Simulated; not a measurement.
# Counting the atoms in a cell of Cu₂As

Cu₂As in the tetragonal space group P4/nmm; a = 3.749 Å and c = 5.842 Å. Cell and atoms were relaxed with PBEsol.

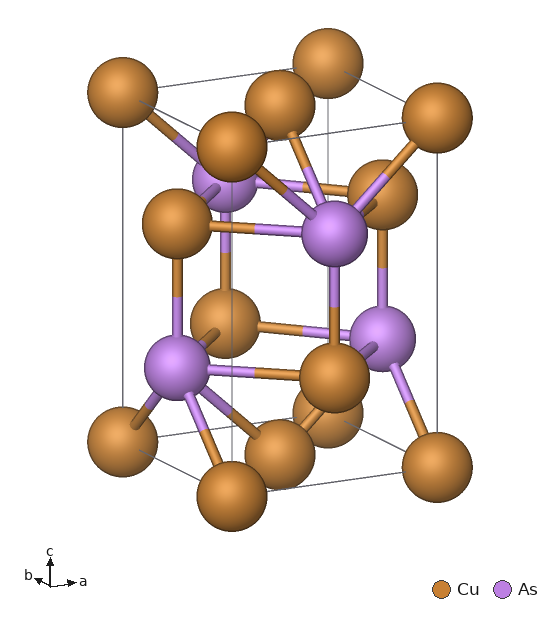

An atom on a face belongs half to this cell, one on an edge a quarter and one at a corner an eighth, since the neighbouring cells share it. That gives:

| element | place | drawn | share of each | atoms |
| --- | --- | --- | --- | --- |
| Cu | at a corner | 8 | 1/8 | 1 |
| Cu | on a face | 6 | 1/2 | 3 |
| As | on a face | 4 | 1/2 | 2 |

So the cell holds 4 Cu and 2 As, which is two formula units of Cu₂As.

Its volume is 82.10 Å³ and the atoms in it weigh 404.03 u, so the density is 404.03 × 1.6605 / 82.10 = 8.17 g/cm³.

The structure is taken as given: this run doesn't tell whether it is the form that the compound takes at room conditions.

The run (cell relaxation, PBEsol, Cu2As, 6 atoms, k-mesh 10×10×7, cutoff 420 eV) took 2.1 min on 1 thread of Arm Neoverse V2, shared host.
